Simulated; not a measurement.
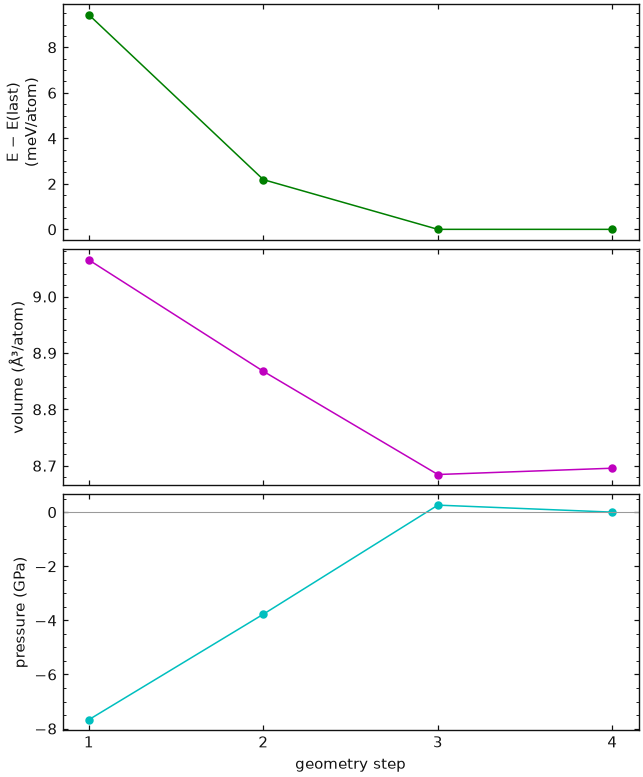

History of a geometry optimisation. Atoms and cell relax. A closing SCF on a freshly chosen basis isn't drawn.

```
crystal:
  lattice:
    - [2.627026, 0.0, 0.0]
    - [0.0, 2.627026, 0.0]
    - [0.0, 0.0, 2.627026]
  atoms:
    - { symbol: Be, position: [0.0, 0.0, 0.0] }
    - { symbol: Co, position: [0.5, 0.5, 0.5] }
  symmetry: { tolerance: 0.0003 }
kpoints:
  mp_grid: { grid: [7, 7, 7], shift: [0, 0, 0] }
magnetization:
  noncollinear: true
  spin_orbit: true
scf:
  occupations: { method: tetrahedron }
hamiltonian:
  pseudopotentials: { kind: paw_fr }
  xc: pbe
basis:
  ecutwfc: 420
output:
  forces: true
  stress: true
  eigenvalues: true
relax:
  max_steps: 40
  cell: {}
```

Run as:
```bash
dft run input.yaml --threads 1 --pin off --max-ram 2560MiB --backend cpu --events-out ev --progress --plain --runs-dir out
```

Question: How did the optimisation end?

Answer: The optimisation met its thresholds at geometry 4, counting the start as the first. The energy fell by about 9.4 meV/atom from the first step to the last. All forces vanish by symmetry, so only the cell moves.

Question: What happens to the cell?

Answer: The volume shrinks from 9.06 to 8.70 Å³ per atom (−4.1 %), as the pressure goes from −7.7 GPa to about 0 GPa. The start was expanded.

The run behind this (2 atoms in its input) needed 7.3 s of wall time on one thread of Intel Xeon 6975P-C (Granite Rapids), with a peak memory of 0.38 GiB. The host was shared with other jobs. The program was a development build.
